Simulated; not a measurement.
# Relaxation around an O vacancy in KSbO₃

An O vacancy in KSbO₃, a crystal with space group R3̄: charge state +1, in a supercell of 39 atoms whose total spin moment was set to 1 μB. The atoms were relaxed with r²SCAN.

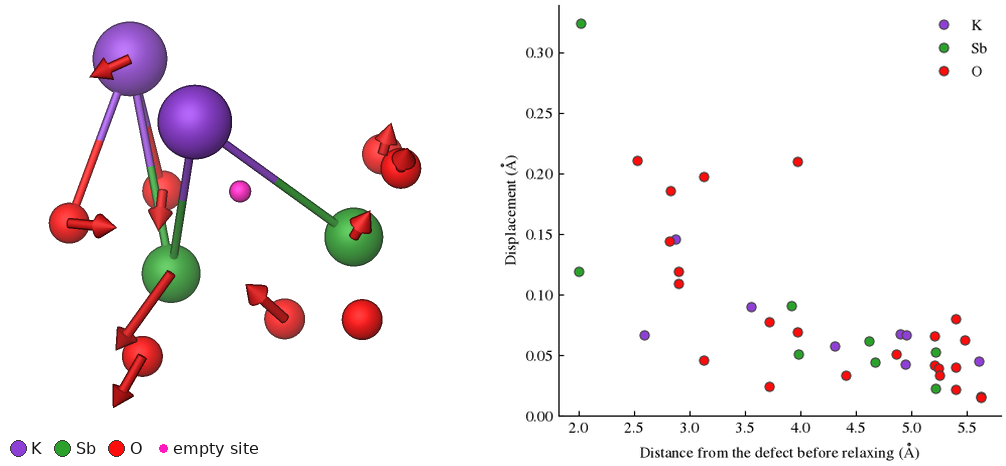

Left: the surroundings of the defect before relaxing, with arrows 5 times as long as the displacements. Right: how far each atom moves.

The nearest neighbours of the empty site are two Sb. Their distance from it grows from 2.01 to 2.17 Å on average. They don't all do so alike: afterwards they lie between 2.01 and 2.33 Å away. One O from farther out comes as near as that, 2.34 Å away. The largest displacement is 0.32 Å; beyond 3.4 Å, half the shortest distance between a defect and its periodic image, no atom moves by more than 0.21 Å.

Run time: 2 min on 4 threads of Arm Neoverse V2, shared host (relaxation of atoms, r2SCAN, spin-polarised, K8Sb8O23, 39 atoms, charge +1, k-mesh 1×1×1, cutoff 500 eV).
